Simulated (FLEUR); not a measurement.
# E(M) of FeAgO2, part 2 of 2

Wanted: E(M) for FeAgO2, with its minima.

FLEUR MaX-R8.1; PBE; all-electron FLAPW, Dirac cores, scalar-relativistic bands.

So far, magnetization (μB): step 2 (the free run) 4.53.

## (4) Moment fixed at 4.59 μB

Two Fermi energies hold the total moment; the run starts from the free run's density.

inp.xml

```
<?xml version="1.0" encoding="UTF-8" standalone="no"?>
<fleurInput fleurInputVersion="0.39">
   <comment>
      FeAgO2
   </comment>
   <calculationSetup>
      <cutoffs Kmax="4.4" Gmax="13.2" GmaxXC="13.2" numbands="0"/>
      <scfLoop itmax="90" minDistance="0.00002" maxIterBroyd="15" imix="Anderson" alpha="0.05" precondParam="0.0" spinf="2.0" sdNocoIR="T"/>
      <coreElectrons ctail="T" frcor="F" kcrel="0" coretail_lmax="0"/>
      <xcFunctional name="pbe" relativisticCorrections="F"/>
      <magnetism jspins="2" fixed_moment="4.59"/>
      <soc l_soc="F" theta="0.0" phi="0.0" spav="F"/>
      <expertModes spex="0" secvar="F"/>
      <geometryOptimization l_f="F" forcealpha="1.0" forcemix="BFGS" epsdisp="0.00001" epsforce="0.00001"/>
      <ldaU l_linMix="F" mixParam="0.05" spinf="1.0"/>
   </calculationSetup>
   <cell>
      <bzIntegration valenceElectrons="45.0" mode="hist" fermiSmearingEnergy="0.00293995">
         <kPointListSelection listName="default-1"/>
         <xi:include xmlns:xi="http://www.w3.org/2001/XInclude" href="kpts.xml"> </xi:include>
      </bzIntegration>
      <xi:include xmlns:xi="http://www.w3.org/2001/XInclude" href="sym.xml"> </xi:include>
      <bulkLattice scale="1.0">
         <bravaisMatrix>
            <row-1>    2.8715333326170325     1.6578805425142364    11.7100028855009892</row-1>
            <row-2>   -2.8715333326170325     1.6578805425142364    11.7100028855009892</row-2>
            <row-3>    0.0000000000000000    -3.3157610851985480    11.7100028854820923</row-3>
         </bravaisMatrix>
      </bulkLattice>
   </cell>
   <atomSpecies>
      <species name="Iron (Fe) 4.001" element="Fe" atomicNumber="26">
         <mtSphere radius="2.4" gridPoints="793" logIncrement="0.015"/>
         <atomicCutoffs lmax="10" lnonsphr="8"/>
         <electronConfig flipSpins="F">
            <coreConfig>(1s1/2) (2s1/2) (2p1/2) (2p3/2)</coreConfig>
            <valenceConfig>(3s1/2) (3p1/2) (3p3/2) (4s1/2) (3d3/2) (3d5/2)</valenceConfig>
            <stateOccupation state="(3d3/2)" spinUp="2.0" spinDown="0.4"/>
            <stateOccupation state="(3d5/2)" spinUp="3.0" spinDown="0.6"/>
         </electronConfig>
         <energyParameters s="4" p="4" d="3" f="4"/>
         <lo type="SCLO" l="0" n="3" eDeriv="0"/>
         <lo type="SCLO" l="1" n="3" eDeriv="0"/>
      </species>
      <species name="Silver (Ag)" element="Ag" atomicNumber="47">
         <mtSphere radius="2.45" gridPoints="811" logIncrement="0.016"/>
         <atomicCutoffs lmax="10" lnonsphr="8"/>
         <electronConfig flipSpins="F">
            <coreConfig>(1s1/2) (2s1/2) (2p1/2) (2p3/2) (3s1/2) (3p1/2) (3p3/2) (4s1/2) (3d3/2) (3d5/2)</coreConfig>
            <valenceConfig>(4p1/2) (4p3/2) (5s1/2) (4d3/2) (4d5/2)</valenceConfig>
            <stateOccupation state="(5s1/2)" spinUp="0.500000" spinDown="0.500000"/>
         </electronConfig>
         <energyParameters s="5" p="5" d="4" f="4"/>
         <lo type="SCLO" l="1" n="4" eDeriv="0"/>
      </species>
      <species name="Oxygen (O)" element="O" atomicNumber="8">
         <mtSphere radius="1.35" gridPoints="447" logIncrement="0.023"/>
         <atomicCutoffs lmax="6" lnonsphr="4"/>
         <electronConfig flipSpins="F">
            <coreConfig>(1s1/2)</coreConfig>
            <valenceConfig>(2s1/2) (2p1/2) (2p3/2)</valenceConfig>
            <stateOccupation state="(2p1/2)" spinUp="0.666667" spinDown="0.666667"/>
            <stateOccupation state="(2p3/2)" spinUp="1.333333" spinDown="1.333333"/>
         </electronConfig>
         <energyParameters s="2" p="2" d="3" f="4"/>
      </species>
   </atomSpecies>
   <atomGroups>
      <atomGroup species="Iron (Fe) 4.001">
         <relPos label="                   1">1.000/2.000 1.000/2.000 1.000/2.000</relPos>
         <force calculate="T" relaxXYZ="TTT"/>
      </atomGroup>
      <atomGroup species="Silver (Ag)">
         <relPos label="                   2">.0000000000 .0000000000 .0000000000</relPos>
         <force calculate="T" relaxXYZ="TTT"/>
      </atomGroup>
      <atomGroup species="Oxygen (O)">
         <relPos label="                   3">.1112000000 .1112000000 .1112000000</relPos>
         <relPos label="                   4">-.1112000000 -.1112000000 -.1112000000</relPos>
         <force calculate="T" relaxXYZ="TTT"/>
      </atomGroup>
   </atomGroups>
   <output dos="F" band="F" slice="F">
      <bandDOS minEnergy="-.5*Htr" maxEnergy="0.5*Htr" sigma="0.015" storeEVData="T"/>
      <plotting iplot="0" polar="F">
         <plot TwoD="T" vec1="  1.0  0.0  0.0" vec2="  0.0  1.0  0.0" vec3="  0.0  0.0  1.0" zero="  0.0  0.0  0.0" file="plot"/>
      </plotting>
      <moessbauerParams electricFieldGradient="F" isomerShift="F" coreHyperfine="F" valenceHyperfine="F"/>
   </output>
</fleurInput>
```

Command:

```
$ OMP_NUM_THREADS=1 mpirun -n 4 fleur_MPI > fleur.log
```

Log:

```text
[banner, memory and clock lines left out]
Welcome to FLEUR        (www.flapw.de)
      MaX-Release 8.1          (www.max-centre.eu)

 ========== k-point set info ==========
 Selected k-point list: default-1
 k-point list type: mesh
 0 x 0 x 0
 Number of k points: 68

 [... set-up left out ...]
 Iteration:     1   Distance:       0.64328385 me/bohr^3
 Iteration:     2   Distance:       0.59960278 me/bohr^3
 Iteration:     3   Distance:       0.40305822 me/bohr^3
 Iteration:     4   Distance:       0.09203552 me/bohr^3
 Iteration:     5   Distance:       0.07105021 me/bohr^3
 Iteration:     6   Distance:       0.02760419 me/bohr^3
 Iteration:     7   Distance:       0.01259943 me/bohr^3
 Iteration:     8   Distance:       0.01049488 me/bohr^3
[... lines left out ...]
 Iteration:    13   Distance:       0.00039393 me/bohr^3
 Iteration:    14   Distance:       0.00027639 me/bohr^3
 Iteration:    15   Distance:       0.00014488 me/bohr^3
 Iteration:    16   Distance:       0.00012964 me/bohr^3
 Iteration:    17   Distance:       0.00008524 me/bohr^3
 Iteration:    18   Distance:       0.00001961 me/bohr^3

 ********************************************************************
 Run finished successfully
 Stop message:
   all done
 ********************************************************************

--- out.xml (last complete iteration) ---
<iteration numberForCurrentRun="   18" overallNumber="   54">
         [... left out ...]
         <bandgap value="0.0200805568" units="eV"/>
         <sumValenceSingleParticleEnergies value="-12.6874000615" units="Htr"/>
         <bandgap value="0.0040860157" units="eV"/>
         <sumValenceSingleParticleEnergies value="-25.2751749849" units="Htr"/>
         <FermiEnergy value="0.2663524714" units="Htr"/>
         <FixedTotalMoment fermiEnergyUp="0.2673359803" fermiEnergyDown="0.2663524714" units="Htr"/>
         [... left out ...]
         <magneticMomentsInMTSpheres units="muBohr">
            <globalMagMoment atomType="1" vec="0.00000   0.00000   3.87434"/>
            <globalMagMoment atomType="2" vec="0.00000   0.00000   0.07327"/>
            <globalMagMoment atomType="3" vec="0.00000   0.00000   0.23106"/>
         </magneticMomentsInMTSpheres>
         [... left out ...]
         <totalEnergy value="    -6740.5647134527" units="Htr">
            <sumOfEigenvalues value="    -3994.9988109369">
               <coreElectrons value="-3969.7236359520"/>
               <valenceElectrons value="-25.2751749849"/>
            </sumOfEigenvalues>
         [... left out ...]
            <freeEnergy value="-6740.5669242812"/>
            <extrapolationTo0K value="-6740.5658188669"/>
         </totalEnergy>
         <densityConvergence units="me/bohr^3">
            <chargeDensity spin="1" distance="0.0000119983"/>
            <chargeDensity spin="2" distance="0.0000098944"/>
            <overallChargeDensity distance="0.0000196077"/>
            <spinDensity distance="0.0000099626"/>
         </densityConvergence>
      </iteration>
```

Elapsed: 99 s, on 4 MPI ranks of Arm Neoverse V1, shared host; peak memory 0.35 GiB; 6.6 min of CPU time.

Read from the output:

```yaml
magnetization: 4.59 μB
```

Its energy lies +0.5 meV a cell from the free run's.

## (5) Moment fixed at 3.825 μB

Edit inp.xml of step 4 so:

```diff
@@ -10,3 +10,3 @@
       <xcFunctional name="pbe" relativisticCorrections="F"/>
-      <magnetism jspins="2" fixed_moment="4.59"/>
+      <magnetism jspins="2" fixed_moment="3.825"/>
       <soc l_soc="F" theta="0.0" phi="0.0" spav="F"/>
```

Log:

```text
[banner, memory and clock lines left out]
Welcome to FLEUR        (www.flapw.de)
      MaX-Release 8.1          (www.max-centre.eu)

 ========== k-point set info ==========
 Selected k-point list: default-1
 k-point list type: mesh
 0 x 0 x 0
 Number of k points: 68

 [... set-up left out ...]
 Iteration:     1   Distance:       7.99236067 me/bohr^3
 Iteration:     2   Distance:       7.52774884 me/bohr^3
 Iteration:     3   Distance:       5.79530438 me/bohr^3
 Iteration:     4   Distance:       1.85259458 me/bohr^3
 Iteration:     5   Distance:       1.13096213 me/bohr^3
[...]
<sumOfEigenvalues value="    -3994.9208304083">
               <coreElectrons value="-3969.7371457521"/>
               <valenceElectrons value="-25.1836846563"/>
            </sumOfEigenvalues>
         [... left out ...]
            <freeEnergy value="-6740.5657676399"/>
            <extrapolationTo0K value="-6740.5639954004"/>
         </totalEnergy>
         <densityConvergence units="me/bohr^3">
            <chargeDensity spin="1" distance="0.0000061259"/>
            <chargeDensity spin="2" distance="0.0000102242"/>
            <overallChargeDensity distance="0.0000108461"/>
            <spinDensity distance="0.0000129028"/>
         </densityConvergence>
      </iteration>
```

The job ended after 2.6 min (4 MPI ranks; peak memory 0.35 GiB; 10 min of CPU time).

Numbers from this step:

```
magnetization : 3.825 μB
```

Its energy lies +32.0 meV a cell from the free run's.

## (6) Moment fixed at 5.355 μB

Edit inp.xml of step 5 so:

```diff
@@ -10,3 +10,3 @@
       <xcFunctional name="pbe" relativisticCorrections="F"/>
-      <magnetism jspins="2" fixed_moment="3.825"/>
+      <magnetism jspins="2" fixed_moment="5.355"/>
       <soc l_soc="F" theta="0.0" phi="0.0" spav="F"/>
```

Log:

```text
[banner, memory and clock lines left out]
Welcome to FLEUR        (www.flapw.de)
      MaX-Release 8.1          (www.max-centre.eu)

 ========== k-point set info ==========
 Selected k-point list: default-1
 k-point list type: mesh
 0 x 0 x 0
 Number of k points: 68

 [... set-up left out ...]
 Iteration:     1   Distance:       6.88866939 me/bohr^3
 Iteration:     2   Distance:       6.47891028 me/bohr^3
 Iteration:     3   Distance:       4.20688209 me/bohr^3
 Iteration:     4   Distance:       2.02334325 me/bohr^3
 Iteration:     5   Distance:       0.88268759 me/bohr^3
[...]
<sumOfEigenvalues value="    -3995.2935451705">
               <coreElectrons value="-3969.9091244580"/>
               <valenceElectrons value="-25.3844207125"/>
            </sumOfEigenvalues>
         [... left out ...]
            <freeEnergy value="-6740.5466408153"/>
            <extrapolationTo0K value="-6740.5461624988"/>
         </totalEnergy>
         <densityConvergence units="me/bohr^3">
            <chargeDensity spin="1" distance="0.0000029913"/>
            <chargeDensity spin="2" distance="0.0000027127"/>
            <overallChargeDensity distance="0.0000031598"/>
            <spinDensity distance="0.0000047569"/>
         </densityConvergence>
      </iteration>
```

Wall time 2 min (4 MPI ranks); peak memory 0.35 GiB.

This step gave:

```
magnetization : 5.355 μB
```

Its energy lies +552.5 meV a cell from the free run's.

## (7) The curve

The other moments were run in the same way.

Table of energy over the lowest by total spin moment:

```csv
total spin moment (μB a cell),energy over the lowest (meV a cell)
0.00,328
0.77,214
1.53,152
2.29,149
3.06,95.4
3.83,32.0
4.53,0
4.59,0.533
5.36,552
6.12,1949
```

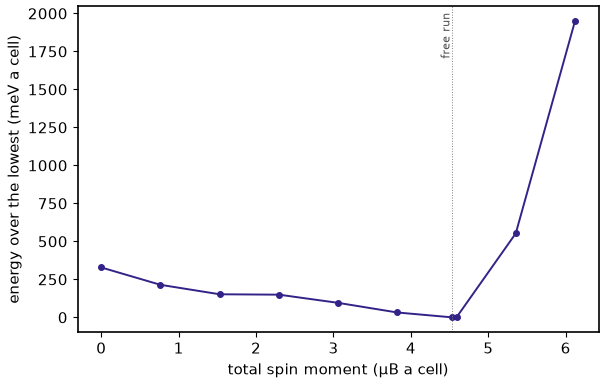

Energy over the lowest, plotted against total spin moment.

Table of moment, largest sphere moment by total spin moment:

```csv
total spin moment (μB a cell),"moment, largest sphere moment (μB)"
0.00,0
0.77,0.809
1.53,1.56
2.29,2.27
3.06,2.90
3.83,3.43
4.53,3.84
4.59,3.87
5.36,4.10
6.12,4.14
```

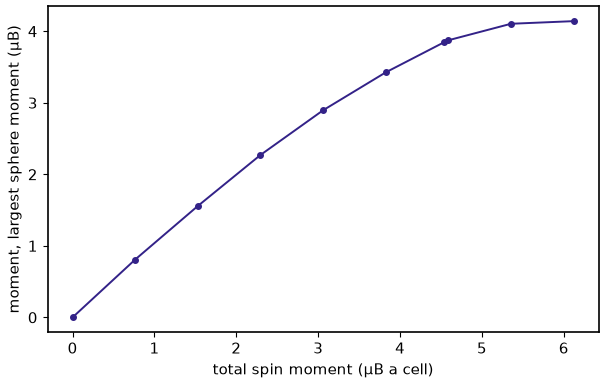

Moment, largest sphere moment against total spin moment.

## (8) Summary of results

| Quantity | Value |
| --- | --- |
| moment of the free run | 4.53 μB a cell |
| moment of the lowest point | 4.53 μB a cell |
| energy of the spinless run | 328 meV a cell over the lowest |

The lowest point lies 328 meV a cell under the spinless run, in free energy at a smearing of 0.08 eV. The point at zero is the spinless run. Opposed orders, which also have no total moment, were not run.

[Logs and program files are shortened in this print: banners, set-up blocks, solver, clock and traceback lines can be left out without a mark of their own.]

[Logs are printed without paths, hosts, clocks, repeated set-up lines and the standing remarks that a program may print on its own settings, such as how far it seeks lower states.]

[Hosts, paths, dates, database ids (printed as entryN), source tags and the programs' standing remarks are cut or masked in the printed files.]

[Where a cell is said to come from a database of computed structures, the database is the Materials Project.]
